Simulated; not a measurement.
# The (110) face of MoSi2 (12-atom slab): surface electronic structure, part 3 of 4

Aim: the bands that angle-resolved photoemission would see on the (110) face of MoSi2 (12-atom slab), and the vacuum level.

DFT, PBE, plane-wave PAW, default files, scalar-relativistic.

So far, work function, upper face (eV): step 3 (relaxation) 4.20.

## (4) Bands by layer (continued)

The DOS has structure finer than the step of the table below, so its rows give means over 1 eV, whole bins alone (the curve runs from -14.6 to 2.58 eV). Peaks (eV: height): total -8.7: 4.49, -1.7: 15.2, -0.5: 8.15, 2.4: 9.62; Mo 4d -1.7: 8.12, -0.5: 5.80, 2.4: 5.38; Si 3p -8.1: 1.21, -5.1: 3.75, -1.8: 6.03, 2.4: 2.61; Si 3s -11.0: 1.20, -8.7: 2.32, -8.1: 2.01, -7.1: 1.10; Mo 5s -12.4: 0.304, -11.5: 0.422, -10.9: 0.313, 0.8: 0.332.

* holds the states left over by the projection beside any projected weight of its own. Table of DOS by E, zero at the Fermi level; means over each step; values in states/eV/cell:

| E (eV) | total | Mo 4d | Si 3p | Si 3s | Mo 5s | Mo 5p* |
| --- | --- | --- | --- | --- | --- | --- |
| -14 | 0 | 0 | 0 | 0 | 0 | 0 |
| -13 | 0.190 | 0.00141 | 0.0158 | 0.0952 | 0.0763 | 8.6e-4 |
| -12 | 0.910 | 0.0148 | 0.160 | 0.469 | 0.256 | 0.0104 |
| -11 | 1.71 | 0.0670 | 0.441 | 0.906 | 0.262 | 0.0311 |
| -10 | 2.27 | 0.201 | 0.654 | 1.19 | 0.176 | 0.0443 |
| -9 | 3.45 | 0.595 | 0.893 | 1.77 | 0.135 | 0.0595 |
| -8 | 3.46 | 0.696 | 1.06 | 1.56 | 0.0946 | 0.0587 |
| -7 | 2.47 | 0.622 | 0.796 | 0.972 | 0.0423 | 0.0330 |
| -6 | 2.25 | 0.589 | 1.08 | 0.466 | 0.0845 | 0.0274 |
| -5 | 4.71 | 1.19 | 2.91 | 0.375 | 0.155 | 0.0783 |
| -4 | 4.72 | 1.47 | 2.55 | 0.464 | 0.144 | 0.101 |
| -3 | 7.29 | 3.65 | 2.73 | 0.536 | 0.187 | 0.180 |
| -2 | 12.7 | 6.99 | 4.81 | 0.464 | 0.114 | 0.355 |
| -1 | 6.47 | 4.26 | 1.79 | 0.182 | 0.0487 | 0.196 |
| 0 | 6.19 | 3.81 | 1.65 | 0.326 | 0.166 | 0.238 |
| 1 | 4.44 | 2.16 | 1.26 | 0.646 | 0.165 | 0.207 |
| 2 | 6.06 | 3.19 | 1.75 | 0.756 | 0.0863 | 0.269 |

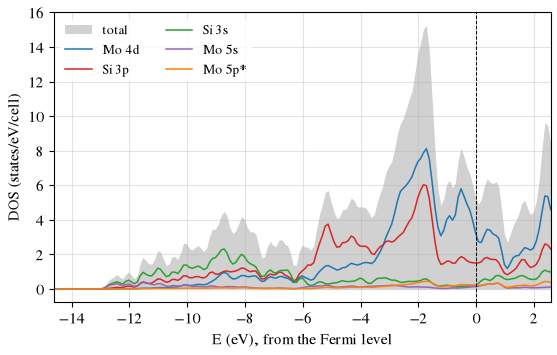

DOS against E.

Sums over each group's atoms; a table of it gives point samples, which can step over narrow peaks. DOS of the group against E, zero at the Fermi level; 7 of 16 lines; values in states/eV:

| E (eV) | layer 1: Mo 4d | other layers: Mo 4d | layer 2: Mo 4d | layer 3: Mo 4d | layer 1: Si 3p | other layers: Si 3p | layer 2: Si 3p |
| --- | --- | --- | --- | --- | --- | --- | --- |
| -14 | 0 | 0 | 0 | 0 | 0 | 0 | 0 |
| -13 | 1.3e-5 | 1.3e-5 | 7.8e-5 | 7.8e-5 | 5.2e-4 | 5.2e-4 | 2.8e-4 |
| -12 | 0.00203 | 0.00203 | 0.00344 | 0.00344 | 0.0270 | 0.0270 | 0.0481 |
| -11 | 0.0155 | 0.0155 | 0.0240 | 0.0240 | 0.0918 | 0.0918 | 0.185 |
| -10 | 0.0491 | 0.0491 | 0.0597 | 0.0597 | 0.120 | 0.120 | 0.231 |
| -9 | 0.104 | 0.104 | 0.203 | 0.203 | 0.174 | 0.174 | 0.262 |
| -8 | 0.157 | 0.157 | 0.215 | 0.215 | 0.275 | 0.275 | 0.295 |
| -7 | 0.158 | 0.158 | 0.165 | 0.165 | 0.188 | 0.188 | 0.227 |
| -6 | 0.142 | 0.142 | 0.205 | 0.205 | 0.210 | 0.210 | 0.321 |
| -5 | 0.260 | 0.260 | 0.359 | 0.359 | 0.622 | 0.622 | 0.914 |
| -4 | 0.394 | 0.394 | 0.334 | 0.334 | 0.774 | 0.774 | 0.484 |
| -3 | 0.642 | 0.642 | 1.09 | 1.09 | 0.670 | 0.670 | 0.697 |
| -2 | 1.56 | 1.56 | 2.12 | 2.12 | 1.12 | 1.12 | 1.55 |
| -1 | 1.37 | 1.37 | 0.633 | 0.633 | 0.460 | 0.460 | 0.332 |
| 0 | 1.12 | 1.12 | 0.454 | 0.454 | 0.659 | 0.659 | 0.0977 |
| 1 | 0.393 | 0.393 | 0.338 | 0.338 | 0.312 | 0.312 | 0.155 |
| 2 | 0.472 | 0.472 | 0.789 | 0.789 | 0.360 | 0.360 | 0.319 |

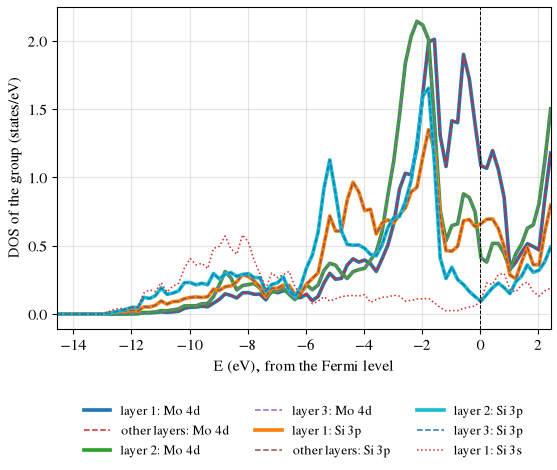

DOS of the group, plotted against E.

This run's widths, added to any smearing of the DOS itself: Gaussian 0.6 eV, Lorentzian 0.05 eV plus 0.05 an eV of depth. The intensity by binding energy, zero at the Fermi level; values in % of the maximum within 13 eV:

| binding energy (eV) | 21.2 eV | 40.8 eV | 1486.7 eV | 2150 eV | 5414.7 eV |
| --- | --- | --- | --- | --- | --- |
| 0 | 33.9 | 35.4 | 32.4 | 32.4 | 32.1 |
| 2 | 98.8 | 97.9 | 98.9 | 99.0 | 99.2 |
| 4 | 23.7 | 25.7 | 28.8 | 30.0 | 37.4 |
| 6 | 10.6 | 11.9 | 16.1 | 17.7 | 26.2 |
| 8 | 10.8 | 13.4 | 24.6 | 28.9 | 51.3 |
| 10 | 4.09 | 6.26 | 15.4 | 19.0 | 38.2 |
| 12 | - | 1.70 | 6.03 | 7.86 | 18.2 |
| 14 | - | 0.274 | 0.688 | 0.860 | 1.82 |

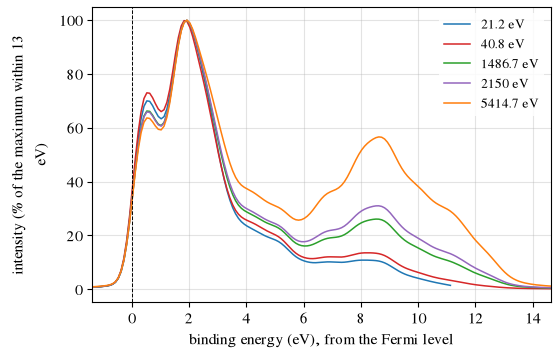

Intensity against binding energy.

Maxima picked by a test of local sharpness, so broad peaks and shoulders can be missing; peaks within 0.45 eV of a curve's cut are left out. Valence peaks, by row:

| photon energy (eV) | binding energy (eV) | height (% of the maximum within 13 eV) | main shell | its share (%) |
| --- | --- | --- | --- | --- |
| 21.2 | 1.9 | 100 | Mo 4d | 97.42 |
| 21.2 | 0.55 | 70.18 | Mo 4d | 98.6 |
| 40.8 | 1.85 | 100 | Mo 4d | 93.28 |
| 40.8 | 0.55 | 73.19 | Mo 4d | 96.3 |
| 1487 | 8.55 | 26.09 | Si 3s | 60.57 |
| 1487 | 1.9 | 100 | Mo 4d | 88.4 |
| 1487 | 0.55 | 66.4 | Mo 4d | 93.26 |
| 2150 | 8.6 | 31.02 | Si 3s | 66.84 |
| 2150 | 1.9 | 100 | Mo 4d | 87.19 |
| 2150 | 0.55 | 66.04 | Mo 4d | 92.36 |
| 5415 | 8.65 | 56.62 | Si 3s | 79.81 |
| 5415 | 1.9 | 100 | Mo 4d | 78.42 |
| 5415 | 0.55 | 63.79 | Mo 4d | 85.84 |

The planar mean, electrostatic potential oscillates, so the rows of the table below give means over windows of 2.5 Å about each position, cut where the curve ends. Its maxima inside the range that stand out by 2 % of the span (Å: eV): 9.1: -1.51, 11.4: -1.35, 13.7: -1.51. Its minima: 8.0: -21.4, 10.3: -21.9, 12.5: -21.9, 14.8: -21.4.

From the Fermi level. The planar mean, electrostatic potential by z; means over each step:

| z (Å) | planar mean, electrostatic potential (eV) |
| --- | --- |
| 0.0 | 4.19 |
| 2.5 | 4.19 |
| 5.0 | 4.08 |
| 7.5 | -8.68 |
| 10.0 | -10.5 |
| 12.5 | -10.3 |
| 15.0 | -9.50 |
| 17.5 | 3.96 |
| 20.0 | 4.19 |
| 22.5 | 4.19 |

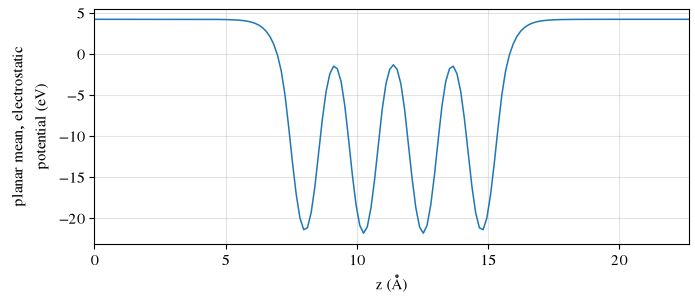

Planar mean, electrostatic potential against z.

Shapes are the site's partial DOS without matrix elements, which overweights lines from ligand s bands. Table of intensity by emission energy less the core level's binding energy, zero at the Fermi level; read off at these points; values in % of the unpolarised maximum:

| emission energy less the core level's binding energy (eV) | Mo L-beta2 | Si K-beta | Si K-beta, E along x | Si K-beta, E along y | Si K-beta, E along z | Si L2,3 |
| --- | --- | --- | --- | --- | --- | --- |
| -14 | 1.88 | 1.26 | 1.30 | 1.29 | 1.18 | 2.56 |
| -12 | 3.60 | 5.65 | 5.70 | 5.79 | 5.46 | 27.3 |
| -10 | 8.74 | 16.0 | 15.2 | 17.2 | 15.7 | 67.3 |
| -8 | 16.9 | 24.6 | 32.5 | 25.7 | 15.5 | 88.4 |
| -6 | 24.4 | 34.2 | 41.8 | 38.1 | 22.6 | 31.7 |
| -4 | 48.8 | 62.5 | 58.3 | 59.3 | 69.7 | 29.4 |
| -2 | 99.7 | 99.4 | 93.2 | 96.0 | 109 | 28.4 |
| 0 | 54.2 | 24.0 | 24.1 | 23.4 | 23.0 | 6.42 |

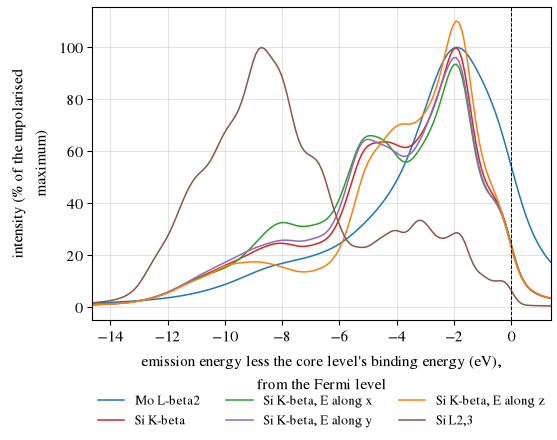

Intensity, plotted against emission energy less the core level's binding energy.

Sums over each group's atoms; left-over states aren't shared out by site. Site centres, by row:

| group | element | shell | occupied states | centre of occupied part (eV) | centre up to the window's top (eV) |
| --- | --- | --- | --- | --- | --- |
| layer 1 | Mo | 5s | 0.4504 | -6.97 | -4.947 |
| layer 1 | Mo | 4d | 5.641 | -2.462 | -1.469 |
| layer 1 | Si | 3s | 2.449 | -7.556 | -5.974 |
| layer 1 | Si | 3p | 5.188 | -3.809 | -2.717 |
| layer 2 | Mo | 5s | 0.4638 | -7.969 | -7.262 |
| layer 2 | Mo | 4d | 5.674 | -3.071 | -1.927 |
| layer 2 | Si | 3s | 2.317 | -7.783 | -6.446 |
| layer 2 | Si | 3p | 5.163 | -4.537 | -3.768 |
| layer 3 | Mo | 5s | 0.4638 | -7.969 | -7.262 |
| layer 3 | Mo | 4d | 5.674 | -3.071 | -1.927 |
| layer 3 | Si | 3s | 2.317 | -7.783 | -6.446 |
| layer 3 | Si | 3p | 5.163 | -4.537 | -3.768 |
| other layers | Mo | 5s | 0.4504 | -6.97 | -4.947 |
| other layers | Mo | 4d | 5.641 | -2.462 | -1.469 |
| other layers | Si | 3s | 2.449 | -7.556 | -5.974 |
| other layers | Si | 3p | 5.188 | -3.809 | -2.717 |

Shapes are the site's partial DOS without matrix elements, which overweights lines from ligand s bands. Emission peaks, by row:

| line | energy (eV) | height (%) |
| --- | --- | --- |
| Mo L-beta2 | -1.9 | 100 |
| Si K-beta | -8.05 | 24.6 |
| Si K-beta | -4.4 | 63.67 |
| Si K-beta | -1.95 | 100 |
| Si K-beta, E along x | -7.95 | 32.58 |
| Si K-beta, E along x | -4.9 | 66.04 |
| Si K-beta, E along x | -1.95 | 93.69 |
| Si K-beta, E along y | -5 | 64.63 |
| Si K-beta, E along y | -1.95 | 96.26 |
| Si K-beta, E along z | -1.9 | 110.3 |
| Si L2,3 | -8.7 | 100 |
| Si L2,3 | -4.05 | 29.54 |
| Si L2,3 | -3.2 | 33.52 |
| Si L2,3 | -1.9 | 28.7 |

The broadened DOS, unweighted empty DOS by E, zero at the Fermi level; read off at these points:

| E (eV) | broadened DOS, unweighted empty DOS (states/eV/cell) |
| --- | --- |
| -0.93 | 8.0e-4 |
| -0.72 | 0.0121 |
| -0.62 | 0.0381 |
| -0.42 | 0.252 |
| -0.23 | 1.000 |
| -0.03 | 2.50 |
| 0.07 | 3.40 |
| 0.28 | 4.94 |
| 0.47 | 5.62 |
| 0.57 | 5.61 |
| 0.78 | 5.05 |
| 0.97 | 4.24 |
| 1.07 | 3.97 |
| 1.27 | 3.91 |
| 1.48 | 4.26 |
| 1.68 | 4.65 |
| 1.77 | 4.85 |
| 1.98 | 5.49 |

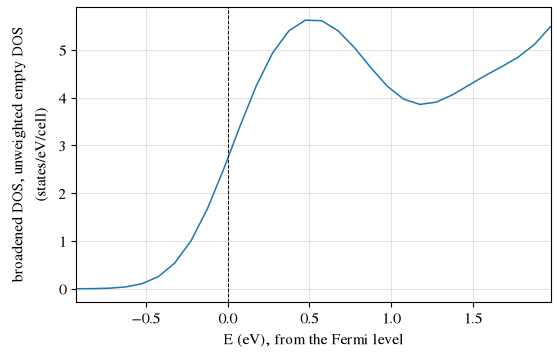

Broadened DOS, unweighted empty DOS, plotted against E.

The spectra weight each projected shell by its atomic cross section (Dirac–Hartree–Slater) and angular factor, for unpolarised light with the analyser at 90° from the beam. Broadening, on top of any smearing of the DOS itself: a Gaussian of 0.6 eV and a Lorentzian of 0.05 eV plus 0.05 times the binding energy (full widths), Fermi edge at 77 K. Each atom is damped by exp[−depth/(λ cos θ)], θ = 45° from the normal, λ from the universal curve. Curves are cut 10 eV under the photon energy, above any shell that the free atom's threshold puts out of reach, or at the lower edge of the window: 11.2 eV at 21.2 eV, 14.7 eV at 40.8 eV, 14.7 eV at 1486.7 eV, 14.7 eV at 2150 eV and 14.7 eV at 5414.7 eV. A star in tables and legends marks shells that hold the states left over by the projection (1.6 % of the filled ones), a stand-in for orbitals that the files don't project on. Dipole terms alone, which is rough above 3 keV; no background, satellites or final-state effects.

How the area divides among the shells (%):

| shell | 21.2 eV | 40.8 eV | 1486.7 eV | 2150 eV | 5414.7 eV |
| --- | --- | --- | --- | --- | --- |
| Mo 5s | 0.0 | 0.1 | 1.7 | 2.5 | 7.1 |
| Mo 4d | 95.7 | 87.2 | 70.0 | 65.0 | 44.6 |
| Si 3s | 1.3 | 5.6 | 21.5 | 26.5 | 43.9 |
| Si 3p | 2.8 | 7.0 | 6.4 | 5.5 | 3.5 |

Cross sections used, in Mb an electron:

| shell | 21.2 eV | 40.8 eV | 1486.7 eV | 2150 eV | 5414.7 eV |
| --- | --- | --- | --- | --- | --- |
| Mo 5s | 0.022 | 0.027 | 2.2e-4 | 1.1e-4 | 1.8e-5 |
| Mo 4d | 5.0 | 1.6 | 8.4e-4 | 2.7e-4 | 1.1e-5 |
| Si 3s | 0.13 | 0.19 | 5.3e-4 | 2.3e-4 | 2.1e-5 |
| Si 3p | 0.15 | 0.14 | 8.8e-5 | 2.7e-5 | 1.1e-6 |

Regions along c: top from 13.1 to 18.8 Å, middle from 9.7 to 13.1 Å.

States with weight above 0.08 nearest the zero at (½,0) of the zone, within the window kept, -8.0 to 2.9 eV (levels that the program groups as degenerate share a row):

| E (eV) | weight, total | weight, top | weight, middle |
| --- | --- | --- | --- |
| -1.26 | 1.00 | 0.33 | 0.33 |
| -1.09 | 1.00 | 0.39 | 0.23 |
| -0.56 | 1.00 | 0.38 | 0.24 |
| -0.54 | 1.00 | 0.43 | 0.13 |
| -0.49 | 1.00 | 0.21 | 0.57 |
| -0.24 | 1.00 | 0.20 | 0.59 |
| -0.18 | 1.00 | 0.30 | 0.39 |
| 0.26 | 1.00 | 0.20 | 0.60 |
| 0.80 | 1.00 | 0.32 | 0.37 |
| 1.22 | 1.00 | 0.28 | 0.44 |

States with weight above 0.08 nearest the zero at Γ of the zone, within the window kept, -8.0 to 2.9 eV (levels that the program groups as degenerate share a row):

| E (eV) | weight, total | weight, top | weight, middle |
| --- | --- | --- | --- |
| -1.78 | 1.00 | 0.30 | 0.40 |
| -1.44 | 1.00 | 0.23 | 0.54 |
| -0.85 | 1.00 | 0.40 | 0.20 |
| 0.23 | 1.00 | 0.36 | 0.28 |
| 0.38 | 1.00 | 0.47 | 0.06 |
| 0.42 | 1.00 | 0.30 | 0.40 |
| 0.49 | 1.00 | 0.45 | 0.09 |
| 0.52 | 1.00 | 0.46 | 0.07 |
| 0.70 | 1.00 | 0.37 | 0.26 |
| 0.75 | 1.00 | 0.48 | 0.05 |

States with weight above 0.08 nearest the zero at (0,½) of the zone, within the window kept, -8.0 to 2.9 eV (levels that the program groups as degenerate share a row):

| E (eV) | weight, total | weight, top | weight, middle |
| --- | --- | --- | --- |
| -2.89 | 2.00 | 0.58 | 0.84 |
| -2.23 | 2.00 | 0.21 | 1.56 |
| -1.89 | 2.00 | 0.60 | 0.79 |
| -1.69 | 2.00 | 0.91 | 0.17 |
| -1.44 | 2.00 | 0.73 | 0.53 |
| -0.47 | 2.00 | 0.54 | 0.92 |
| 0.84 | 2.00 | 0.84 | 0.32 |
| 1.92 | 2.00 | 0.55 | 0.89 |
| 2.42 | 2.00 | 0.58 | 0.84 |
| 2.55 | 2.00 | 0.55 | 0.89 |

States with weight above 0.08 nearest the zero at (½,½) of the zone, within the window kept, -8.0 to 2.9 eV (levels that the program groups as degenerate share a row):

| E (eV) | weight, total | weight, top | weight, middle |
| --- | --- | --- | --- |
| -2.89 | 2.00 | 0.58 | 0.84 |
| -2.23 | 2.00 | 0.21 | 1.56 |
| -1.89 | 2.00 | 0.60 | 0.79 |
| -1.69 | 2.00 | 0.91 | 0.17 |
| -1.44 | 2.00 | 0.73 | 0.53 |
| -0.47 | 2.00 | 0.54 | 0.92 |
| 0.84 | 2.00 | 0.84 | 0.32 |
| 1.92 | 2.00 | 0.55 | 0.89 |
| 2.42 | 2.00 | 0.58 | 0.84 |
| 2.55 | 2.00 | 0.55 | 0.89 |

The largest force component on a free atom is 0.031 eV/Å, a little over the usual target of 0.03 eV/Å. At the Fermi level the DOS is 5.22 states/eV a cell, and on the broadened curves Mo 4d holds 60 % of the total there.

The run (SCF, states at listed k-points and DOS, PBE, Si2Mo, 12 atoms, k-mesh 10×10×1, cutoff 420 eV) took 52 s on 4 threads of Intel Xeon at 2.50GHz (Skylake/Cascade Lake), shared host.

[end of part 3 of 4]

[Hosts, paths, dates, database ids (printed as entryN), source tags and the programs' standing remarks are cut or masked in the printed files.]

[Maps of the electrostatic potential energy from the program leave out the sawtooth potential of an applied field or a dipole correction, so their vacuum need not be flat; work functions include it.]
